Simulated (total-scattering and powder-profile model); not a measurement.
# A simulated diffractometer scan of KAlH₄

KAlH₄ (space group Pnma, No. 62), a = 8.823 Å, b = 5.859 Å and c = 7.387 Å. The scan is simulated, not measured: kinematic lines for Cu Kα₁ radiation, an instrument's peak width, crystallites of 25 nm and a microstrain of 0.02 %, a background and counting noise; each point is the mean of four steps.

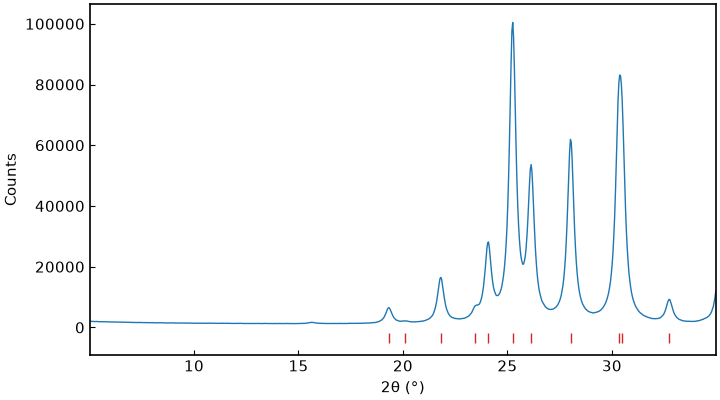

The ticks mark the lines that reach 0.4 % of the strongest. Of the nine that reach 3 % of the strongest, eight form maxima of their own and one merges with a neighbour. The highest peak, at 25.25°, is (210) with d = 3.524 Å.
